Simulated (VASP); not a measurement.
# BaTi₂As₂O seen along its three axes

BaTi₂As₂O in the tetragonal space group P4/mmm, with a = 4.009 Å and c = 7.271 Å. The picture shows the structure after relaxing cell and atoms with PBEsol in VASP.

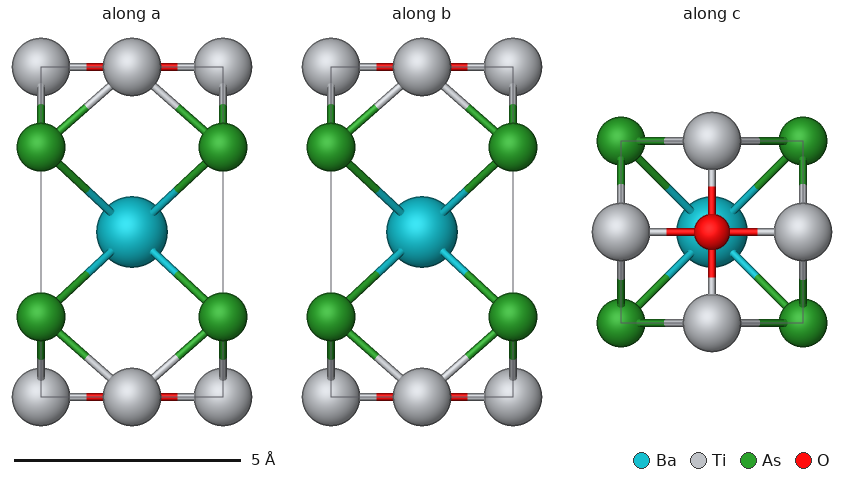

Down c the outline of the cell is a square, 4.01 Å on a side. The other two views show the cell's height c = 7.27 Å.

Atoms that lie behind one another merge in such a view: the 19 balls drawn show at 11 places down a, 11 places down b and 9 places down c.

Whether BaTi₂As₂O takes this structure at room conditions isn't tested here.

Run time: 2.2 min on 4 MPI ranks of AMD EPYC 7R43 (Zen 3), shared host (VASP, cell relaxation, PBEsol, BaTi2As2O, 6 atoms, k-mesh 6×6×3, cutoff 520 eV).
